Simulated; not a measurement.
# SnO2 (P4_2/mnm): V_Sn, q = −1, part 2 of 2

Aim: the structure, spin and electronic states of V_Sn in SnO2 (P4_2/mnm) with charge −1. The model is a cell of 72 host atoms with 1 Sn taken out.

Plane-wave PAW DFT, r2SCAN and PBEsol; relaxation and single points of a defect supercell at fixed charge in a uniform background.

So far: Set-up; Relaxing the atoms, r2SCAN.

### 2. Relaxing the atoms, r2SCAN (continued)

Level of this step: plane-wave PAW DFT, r2SCAN; relaxation of all atoms of a defect supercell at fixed charge in a uniform background; PAW set soft_1.

The steps of the relaxation:

| step | energy less that of the first step (eV) | largest force component (eV/Å) |
| --- | --- | --- |
| 1 | 0.0000 | 2.1160 |
| 2 | -1.8425 | 0.6828 |
| 3 | -2.1287 | 0.4454 |
| 4 | -1.7662 | 1.5027 |
| 5 | -2.2376 | 0.1817 |
| 6 | -2.2516 | 0.1555 |
| 7 | -2.2587 | 0.1294 |
| 8 | -2.2646 | 0.1281 |
| 9 | -2.2543 | 0.3519 |
| 10 | -2.2738 | 0.1193 |
| 11 | -2.2174 | 0.7232 |
| 12 | -2.2812 | 0.1786 |
| 13 | -2.2846 | 0.0423 |
| 14 | -2.2850 | 0.0165 |

Relaxation steps 4, 9, 11 were tried and not accepted.

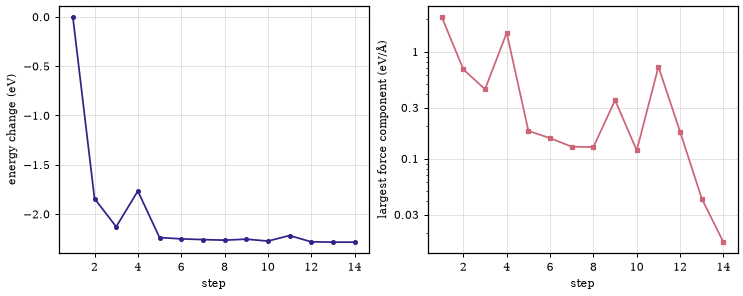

Energy and largest force along the relaxation.

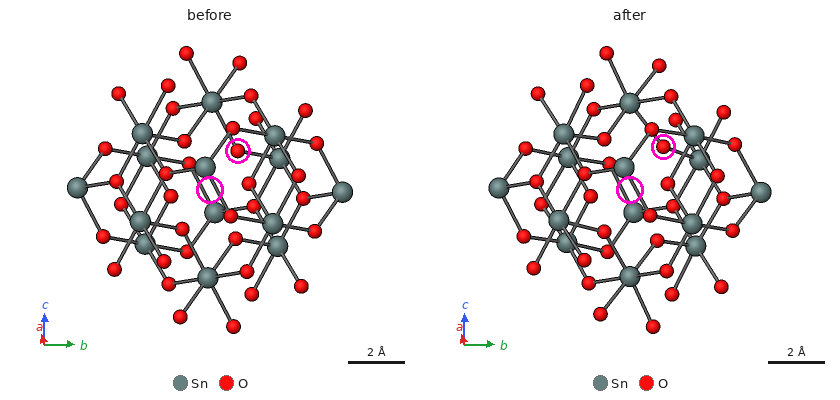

Before and after: the atoms that start within 5 Å of the centre. O34, which moves most, is ringed if it is among them. A ring with no atom in it marks the empty centre.

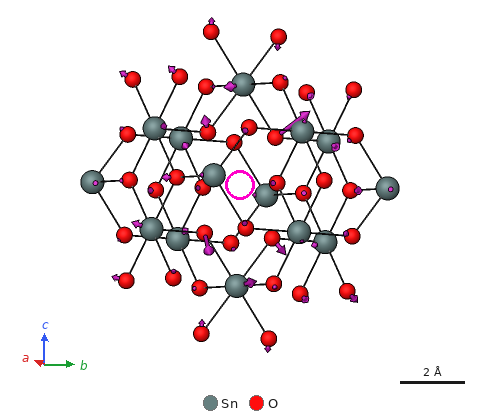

Displacements in the relaxation from the typed sites near the centre, exaggerated, the mean shift taken out; the longest in the cell stands for 0.29 Å. A ring marks the centre wherever it is empty.

The atoms that moved most (Å, from the sites as typed, ahead of the random displacement, the mean shift of all atoms taken out):

| atom | dx | dy | dz | length |
| --- | --- | --- | --- | --- |
| O34 | 0.081 | 0.222 | 0.159 | 0.285 |
| O45 | 0.206 | 0.074 | -0.146 | 0.263 |
| O28 | -0.008 | 0.072 | -0.083 | 0.110 |
| Sn56 | 0.077 | -0.071 | -0.020 | 0.107 |
| Sn62 | -0.070 | 0.075 | 0.027 | 0.106 |
| O51 | 0.064 | -0.009 | 0.081 | 0.103 |
| Sn31 | -0.080 | 0.030 | -0.027 | 0.090 |
| Sn43 | 0.027 | -0.075 | 0.024 | 0.083 |

The largest force component ends at 0.0165 eV/Å, within the tolerance of 0.02 eV/Å. The energy fell by 2.29 eV, counted from the randomly displaced start.

The atoms nearest to the centre after the run:

| atom | distance (Å) |
| --- | --- |
| O70 | 2.017 |
| O18 | 2.093 |
| O51 | 2.159 |
| O28 | 2.168 |
| O45 | 2.247 |
| O34 | 2.260 |
| Sn62 | 3.177 |
| Sn56 | 3.181 |

### 3. Single point

The relaxed structure is kept and the sampling changed to a 2×2×2 shifted mesh. This run also reports how far each state near the gap is spread, and the spin density at the nuclei.

The sampling is now a 2×2×2 shifted mesh.

The input, qm1_M1.point/input.yaml:

```yaml
crystal:
  checkpoint: "../qm1_M1.relax.run"
  host: checkpoint
total_charge: -1
basis:
  ecutwfc: 500
  xc_grid: 2
hamiltonian:
  xc: r2scan
  pseudopotentials: { kind: paw, paw: { folder: soft_1 } }
kpoints:
  mp_grid: { grid: [2, 2, 2], shift: [0.5, 0.5, 0.5] }
magnetization:
  spin_polarized: true
  initial_magnetization: 1
  spin_locking: { lock_magnetization: hard }
scf:
  occupations: { method: fermi_dirac, width: 0.01 }
  max_iter: 80
output:
  forces: true
  eigenvalues: true
  charged_corrections:
    epsilon: [4.6, 4.6, 4.91]
    static_epsilon: [13.48, 13.48, 10.42]
    defect_position: [0.5, 0.5, 0.666667]
  eigenstates: { localisation: true }
  populations: true
  efg: {}
  band_densities: [{ bands: [v1, v1] }, { bands: [c1, c1] }]
  write_density: true
  write_potential: true
  volumetric_format: npy
checkpoint:
  read: "../qm1_M1.relax.run"
  write: "../qm1_M1.point.run"
  compress: false
  write_wavefunctions: false
  write_every: 100000
```

Started as:

```
> dft run input.yaml --threads 8 --pin off --max-ram 15073MiB --backend cpu --events-out ev --progress --plain --runs-dir out
```

Numbers of over 12 decimals in the logs are rounded to 6 here.

Output:

```text
[...]
crystal.checkpoint: the structure is that of <dir>, a `relax` run, at its step 14: its result, under r2scan at a charge of -1 e; 71 atoms read, 0 with a starting moment; crystal.structure_sha256 for this input is
Sn: output.efg is read without spin–orbit coupling, which moves field gradients at and beside such atoms by some per cent and up to a factor of two; PAW files take it under magnetization.noncollinear and magnetization.spin_orbit
[...]
Crystal: 71 atoms, lattice volume = 869.415 Å³
Basis set: ecut = 500 eV, 22119 PW (Γ), exchange–correlation on 144×144×144 points (8 copies of the dense FFT grid, shifted against one another)
Bands: 377, of which v1, the nominal top of the filled ones, is band 306 counted from 1 (305 counted from 0)
Symmetry: 1 space group operations
[...]
k-points: 4 of 8 (time reversal used)
[...]
Stability of the state it starts from, as read at its close in the collinear treatment: not read, because the mixer in use, unlike msr1, does not test its closes by its own steps (another_mixer); its run was given moments
Starting moments: Σ|m| = 1 μB on 71 of 71 sites; this step starts from the density that it was given
[...]
SCF iter  11: F=-166169.993856 eV  HF=-166169.993856 eV  |F-HF|=1.44e-8  |Δ(HF+E_count)|=   4.19e-8  Δρ=2.25e-6 (↑1.97e-6 ↓2.25e-6)  dr2=8.04e-8  dr2_τ=8.20e-10  dr2_m=1.89e-9  M=1.000 μB ∫|m|=3.258 μB  ethr=1.64e-11  ⟨swp⟩=12.0  Hψ=19899  notcnv=0
SCF 1 converged in 11 iterations: F = -166169.993856 eV  dr2 = 8.04e-8
[...]
this state was not tested for a lower state beside it, because the mixer in use, unlike msr1, does not test its closes by its own steps (another_mixer; see scf.mixing.algorithm and scf.lower_state_search)
SCF converged after 11 iterations
Magnetization: 1.0000 μB (306.0000 up, 305.0000 down)
Absolute magnetization: 3.2698 μB (∫|ρ↑−ρ↓|, with the PAW one-centre terms)
[...]
Per-site moments (μB) at R_I (Å): [(-7.47158021690595e-5, 0.850125), (9.786622949614835e-6, 0.847184), (0.0040021, 0.850360), [... 68 left out ...]
Free energy (F): -166169.993856 eV
[...]
Internal energy: -166169.993856 eV  (E = F + TS)
E sigma→0 (E₀):  -166169.993856 eV
Fermi energy:    8.934817 (↑ 8.904062, ↓ 8.983297) eV
[...]
--- Forces (eV/Å), atoms counted from 1 ---
  atom   1  Sn    -0.00524282     0.00401327    -0.01789470
  atom   2  Sn     0.00399158     0.00376128     0.00135448
  [... 15 atoms left out ...]
  atom  18  O     -0.00482730    -0.00346506    -0.02383677
  [... 9 atoms left out ...]
  atom  28  O      0.00107803    -0.01244208     0.01133345
  [... 5 atoms left out ...]
  atom  34  O     -0.00874216    -0.00150249    -0.01558572
  atom  35  O      0.00031440    -0.00133046    -0.00979372
  [... 9 atoms left out ...]
  atom  45  O      0.00879079     0.01267360     0.00663532
  [... 5 atoms left out ...]
  atom  51  O      0.01307339    -0.00678109     0.00043415
  [... 1 atom left out ...]
  atom  53  O      0.00310018     0.00484598    -0.01182389
  [... 2 atoms left out ...]
  atom  56  Sn     0.00596297    -0.01237646    -0.02192566
  [... 5 atoms left out ...]
  atom  62  Sn    -0.02253647     0.01202173    -0.04701850
  [... 7 atoms left out ...]
  atom  70  O      0.01137721     0.00136291    -0.00261885
  [... 1 atom left out ...]
  max |Σ_I F_I| component: 2.67e-3 eV/Å
--- PAW observables at the nuclei: V_zz in 10²¹ V/m², potentials from the cell's mean, atoms counted from 1 ---
  [... 34 lines on atoms farther from the defect left out ...]
  atom  18  O  V_zz =    +8.149496   η = 0.8961   by run symmetry: allowed
            electrostatic potential = -627.575216 V   contact ρ = 2157.828292 e/Å³   contact ρ_s (e/Å³): all electrons +0.142293, valence +0.269709
  [... 18 lines on atoms farther from the defect left out ...]
  atom  28  O  V_zz =   +10.278997   η = 0.5384   by run symmetry: allowed
[...]
atom  34  O  V_zz =   +19.351876   η = 0.7768   by run symmetry: allowed
[...]
atom  35  O  V_zz =   -10.518423   η = 0.1814   by run symmetry: allowed
[...]
atom  45  O  V_zz =   +19.106457   η = 0.7866   by run symmetry: allowed
[...]
atom  51  O  V_zz =   +10.233052   η = 0.5512   by run symmetry: allowed
[...]
atom  53  O  V_zz =   -10.516741   η = 0.1780   by run symmetry: allowed
[...]
atom  56  Sn V_zz =    -9.465123   η = 0.2499   by run symmetry: allowed
[...]
atom  62  Sn V_zz =    -9.448857   η = 0.2329   by run symmetry: allowed
[...]
atom  70  O  V_zz =   +18.435826   η = 0.4271   by run symmetry: allowed
[...]
F Makov-Payne    = n/a  (the rows are of the electrons' constant alone; dft place-levels tells what screens the charge)
[...]
--- Band table (eV; the first three rows and the last of 8) ---
[...]
[... further k-points left out ...]
--- Löwdin populations: 71 sites ---
  site symbol       q [e]    m [muB]
     0     Sn     12.1565    -0.0004
     1     Sn     12.1525    -0.0002
  [... 15 atoms left out ...]
    17      O      6.8312     0.0783
  [... 9 atoms left out ...]
    27      O      6.8490    -0.0116
  [... 5 atoms left out ...]
    33      O      6.4882     0.8479
    34      O      6.8630     0.0032
  [... 9 atoms left out ...]
    44      O      6.4921     0.8382
  [... 5 atoms left out ...]
    50      O      6.8475    -0.0195
  [... 1 atom left out ...]
    52      O      6.8629     0.0035
  [... 2 atoms left out ...]
    55     Sn     12.1491    -0.0161
  [... 5 atoms left out ...]
    61     Sn     12.1489    -0.0165
  [... 7 atoms left out ...]
    69      O      6.4496    -0.8599
  [... 1 atom left out ...]
  spilling = 0.005106 (of n_electrons = 611.000000)
--- Band densities, each state counted as filled ---
  window                                       electrons  max residual (eV)  cut levels
  bands: [v1, v1]                    1.000000 + 1.000000             4.9e-4           0
  bands: [c1, c1]                    1.000000 + 1.000000             4.3e-4           0
```

Elapsed: 3.4 min, on 8 threads of Arm Neoverse V2, shared host; peak memory 13 GiB.

In the SCF lines HF is the Harris–Foulkes energy and dr2 the Hartree energy of the density residual, in eV; the loop may stop once dr2 is under the threshold and the program's other checks hold. Hψ counts applications of the Hamiltonian.

Under r2SCAN at a 2×2×2 shifted mesh the largest force component on this structure is 0.05 eV/Å.

From eigenstates.tsv, first k-point; energies on the run's zero. The participation number counts the atoms that a state is spread over, of 71; bands count from 0.

| spin | band | energy (eV) | occupation | participation | largest share on | share |
| --- | --- | --- | --- | --- | --- | --- |
| down | 299 | 8.078 | 1.00 | 23.5 | O18 | 0.14 |
| down | 300 | 8.297 | 1.00 | 5.7 | O51 | 0.31 |
| down | 301 | 8.357 | 1.00 | 4.9 | O28 | 0.37 |
| down | 302 | 8.424 | 1.00 | 6.5 | O51 | 0.27 |
| down | 303 | 8.628 | 1.00 | 5.4 | O51 | 0.29 |
| down | 304 | 8.687 | 1.00 | 3.7 | O18 | 0.47 |
| down | 305 | 9.291 | 0.00 | 2.2 | O45 | 0.66 |
| down | 306 | 9.335 | 0.00 | 2.1 | O34 | 0.68 |
| down | 307 | 11.418 | 0.00 | 67.8 | Sn67 | 0.02 |
| down | 308 | 12.822 | 0.00 | 46.5 | Sn44 | 0.04 |
| down | 309 | 12.987 | 0.00 | 48.3 | Sn61 | 0.05 |
| up | 300 | 8.078 | 1.00 | 12.0 | O18 | 0.25 |
| up | 301 | 8.258 | 1.00 | 8.9 | O51 | 0.22 |
| up | 302 | 8.373 | 1.00 | 6.3 | O18 | 0.29 |
| up | 303 | 8.441 | 1.00 | 5.8 | O28 | 0.30 |
| up | 304 | 8.594 | 1.00 | 4.3 | O51 | 0.42 |
| up | 305 | 8.626 | 1.00 | 4.9 | O28 | 0.33 |
| up | 306 | 9.184 | 0.00 | 1.8 | O70 | 0.75 |
| up | 307 | 11.402 | 0.00 | 67.8 | Sn8 | 0.02 |
| up | 308 | 12.810 | 0.00 | 46.8 | Sn32 | 0.04 |
| up | 309 | 12.984 | 0.00 | 49.6 | Sn61 | 0.05 |
| up | 310 | 13.136 | 0.00 | 56.1 | Sn8 | 0.05 |

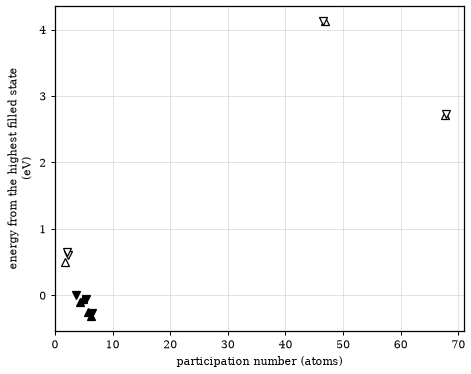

States next to the filling edge at the first k-point: energy against spread. Filled marks are occupied, open marks empty; triangles up and down are the spins.

Under r2SCAN at the first k-point of a 2×2×2 shifted mesh, the highest filled state is spin down, spread over 4 of 71 atoms, and the lowest empty one, 0.50 eV above it, is spin up, spread over 2 of 71 atoms.

Valence electrons by atom (Löwdin), nearest atoms first, with the excess over far atoms of the same element, which can also hold differences between inequivalent host sites (the log counts sites from 0):

| atom | distance from the centre (Å) | electrons | excess |
| --- | --- | --- | --- |
| O70 | 2.02 | 6.450 | -0.418 |
| O18 | 2.09 | 6.831 | -0.036 |
| O51 | 2.16 | 6.847 | -0.020 |
| O28 | 2.17 | 6.849 | -0.018 |
| O45 | 2.25 | 6.492 | -0.375 |
| O34 | 2.26 | 6.488 | -0.379 |
| Sn62 | 3.18 | 12.149 | -0.004 |
| Sn56 | 3.18 | 12.149 | -0.004 |

The largest moments in the atoms' spheres: O70 -0.74, O34 0.73, O45 0.72, O24 0.09, O48 0.08, O18 0.07 μB.

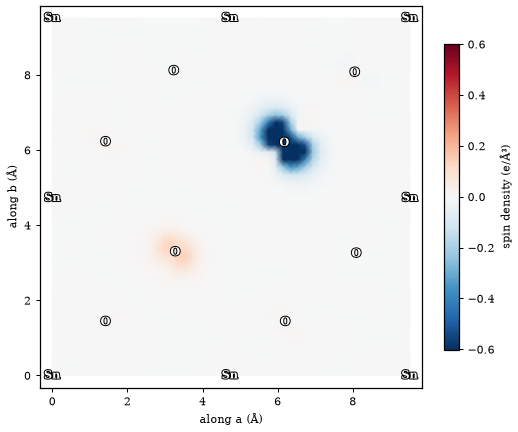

Spin density in the ab plane at fractional z = 0.667, through the centre, with atoms of Sn and O within 0.45 Å of it.

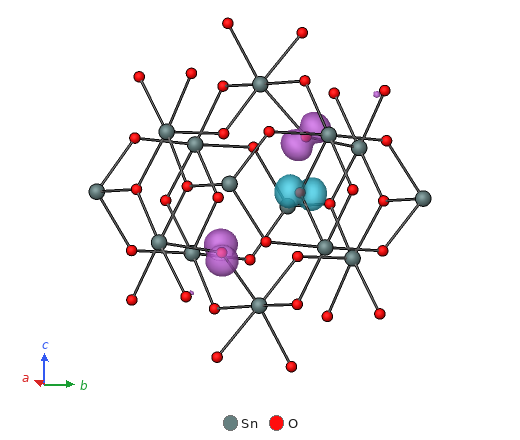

Surfaces of spin density = ±0.26 e/Å³, which hold about 50 % of the integral of its size. The two colours are the two signs. Atoms within 5.5 Å of the centre are drawn.

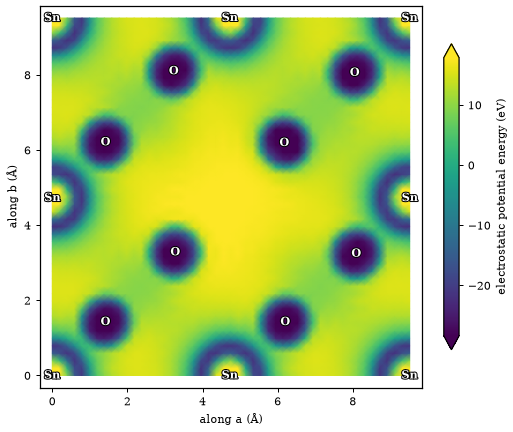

Electrostatic potential energy in the ab plane at fractional z = 0.667, through the centre, with atoms of Sn and O within 0.45 Å of it. With pseudopotentials it is smooth inside the atoms' cores, unlike the true potential.

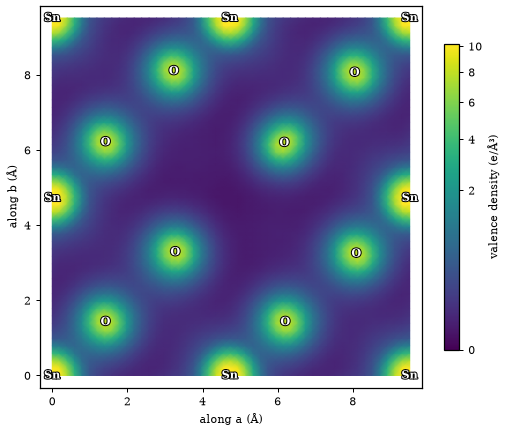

Valence density in the ab plane at fractional z = 0.667, through the centre, with atoms of Sn and O within 0.45 Å of it. It is the smooth field of the valence electrons, not physical close to the nuclei. The colour scale is stretched toward low values.

### 4. Single point, PBEsol

PBEsol on the same structure is run to see how far the result rests on the functional, though not on the errors that semilocal functionals share; the sampling changes too, to one point at (¼, ¼, ¼), so differences hold both changes. This run also reports how far each state near the gap is spread, and the spin density at the nuclei.

The sampling is now one point at (¼, ¼, ¼).

The input, qm1_M1.pbesol/input.yaml:

```yaml
crystal:
  checkpoint: "../qm1_M1.relax.run"
  host: checkpoint
total_charge: -1
basis:
  ecutwfc: 420
  xc_grid: 2
hamiltonian:
  xc: pbesol
  pseudopotentials: { kind: paw, paw: { folder: soft_1 }, xc_functional: pbe }
kpoints:
  mp_grid: { grid: [1, 1, 1], shift: [0.25, 0.25, 0.25] }
magnetization:
  spin_polarized: true
  initial_magnetization: 1
  spin_locking: { lock_magnetization: hard }
scf:
  occupations: { method: fermi_dirac, width: 0.01 }
  max_iter: 80
output:
  forces: true
  eigenvalues: true
  charged_corrections:
    epsilon: [4.6, 4.6, 4.91]
    static_epsilon: [13.48, 13.48, 10.42]
    defect_position: [0.5, 0.5, 0.666667]
  eigenstates: { localisation: true }
  populations: true
  efg: {}
checkpoint:
  write: "../qm1_M1.pbesol.run"
  compress: false
  write_wavefunctions: false
  write_every: 100000
```

Output:

```text
[...]
Crystal: 71 atoms, lattice volume = 869.415 Å³
Basis set: ecut = 420 eV, 16953 PW (Γ), exchange–correlation on 128×128×144 points (8 copies of the dense FFT grid, shifted against one another)
Bands: 377, of which v1, the nominal top of the filled ones, is band 306 counted from 1 (305 counted from 0)
Symmetry: 1 space group operations
[...]
k-points: 1
[...]
Starting moments: Σ|m| = 2.29399 μB on 3 of 71 sites
[...]
SCF iter   1: F=—  HF=-163754.467252 eV  |F-HF|=—  |Δ(HF+E_count)|=         —  Δρ=3.91e-2 (↑3.81e-2 ↓3.91e-2)  dr2=4.15e1  dr2_m=1.02e0  M=1.000 μB ∫|m|=3.196 μB  β_m=1.00  ethr=3.10e-3  ⟨swp⟩=5.0  Hψ=2739  notcnv=0  defer=101
[...]
atom  70  O  V_zz =   +11.047614   η = 0.6741   by run symmetry: allowed
[...]
--- Band table (eV) ---
[...]
--- Löwdin populations: 71 sites ---
  site symbol       q [e]    m [muB]
     0     Sn     12.2935    -0.0009
     1     Sn     12.2890    -0.0004
[...]
17      O      6.7261     0.1717
[...]
27      O      6.7450     0.0078
[...]
33      O      6.5327     0.6426
    34      O      6.7973     0.0036
[...]
44      O      6.5475     0.6109
  [... 5 atoms left out ...]
    50      O      6.7387     0.0092
  [... 1 atom left out ...]
    52      O      6.7971     0.0045
  [... 2 atoms left out ...]
    55     Sn     12.2829    -0.0133
  [... 5 atoms left out ...]
    61     Sn     12.2830    -0.0132
  [... 7 atoms left out ...]
    69      O      6.4978    -0.6667
  [... 1 atom left out ...]
  spilling = 0.004978 (of n_electrons = 611.000000)
[key lines of the parts left out:]
SCF converged after 23 iterations
Magnetization: 1.0000 μB (306.0000 up, 305.0000 down)
Free energy (F): -163747.184829 eV
Fermi energy:    8.777987 (↑ 8.765000, ↓ 8.788373) eV
```

Run time: 45 s. Hardware: 8 threads; peak memory 3.3 GiB.

Under PBEsol at one point at (¼, ¼, ¼) the largest force component on this structure is 0.65 eV/Å, so it isn't at rest in these settings.

Under PBEsol at one point at (¼, ¼, ¼), the highest filled state is spin down, spread over 7 of 71 atoms, and the lowest empty one, 0.24 eV above it, is spin up, spread over 3 of 71 atoms.

The largest moments in the atoms' spheres: O70 -0.57, O34 0.55, O45 0.52, O18 0.15, O24 0.11, O48 0.10 μB.

### 5. Summary of results

```json
{
 "charge": "−1",
 "total moment": "1.00 μB, locked in the input",
 "energy gained in the first finished relaxation of this state as set up": "2.29 eV, from the randomly displaced start",
 "largest displacement from the ideal sites (r2SCAN)": "0.29 Å",
 "atoms nearest to the centre (r2SCAN)": "O 2.02, O 2.09, O 2.16, O 2.17, O 2.25, O 2.26 Å",
 "highest filled state at the first k-point (r2SCAN, 2×2×2 shifted mesh)": "spin down, spread over 4 of 71 atoms",
 "lowest empty state at the first k-point (r2SCAN, 2×2×2 shifted mesh)": "0.50 eV above it, spin up, spread over 2 of 71 atoms",
 "largest moment in an atom's sphere (r2SCAN, 2×2×2 shifted mesh)": "-0.74 μB on O70; 2 others come within a tenth of that",
 "highest filled state at the first k-point (PBEsol, one point at (¼, ¼, ¼))": "spin down, spread over 7 of 71 atoms",
 "lowest empty state at the first k-point (PBEsol, one point at (¼, ¼, ¼))": "0.24 eV above it, spin up, spread over 3 of 71 atoms",
 "largest moment in an atom's sphere (PBEsol, one point at (¼, ¼, ¼))": "-0.57 μB on O70; 2 others come within a tenth of that"
}
```

With three holes on this vacancy, spin 3/2 (3 μB) is the likely ground state, so this state at a lower moment may be an excited one. At charge −1 the cell relaxes by 2.29 eV from its start (a figure that depends in part on that start) in its first finished relaxation; after the last one (r2SCAN) atoms stand up to 0.29 Å from the ideal sites; at the first k-point (r2SCAN, 2×2×2 shifted mesh) the highest filled state is spread over 4 of 71 atoms and the lowest empty one lies 0.50 eV above it. The energy fell by 2.285 eV from the randomly displaced start; against the sites as typed, O34 ends farthest off, by 0.29 Å, once the mean shift is taken out. What this leaves open (r2SCAN results): r2SCAN makes the gap too small and tends to spread out bound carriers; spin–orbit coupling, which can matter with heavy atoms, is left out.

[Logs are printed without paths, hosts, clocks, repeated set-up lines and the standing remarks that a program may print on its own settings, such as how far it seeks lower states.]

[Hosts, paths, dates, database ids (printed as entryN), source tags and the programs' standing remarks are cut or masked in the printed files.]

[A defect's name tells the site on which it was built; relaxed atoms can leave that site.]

[For some hosts the program warned that the k-mesh of the response run may be too coarse for force constants and the static dielectric constant; such warnings are not shown here.]
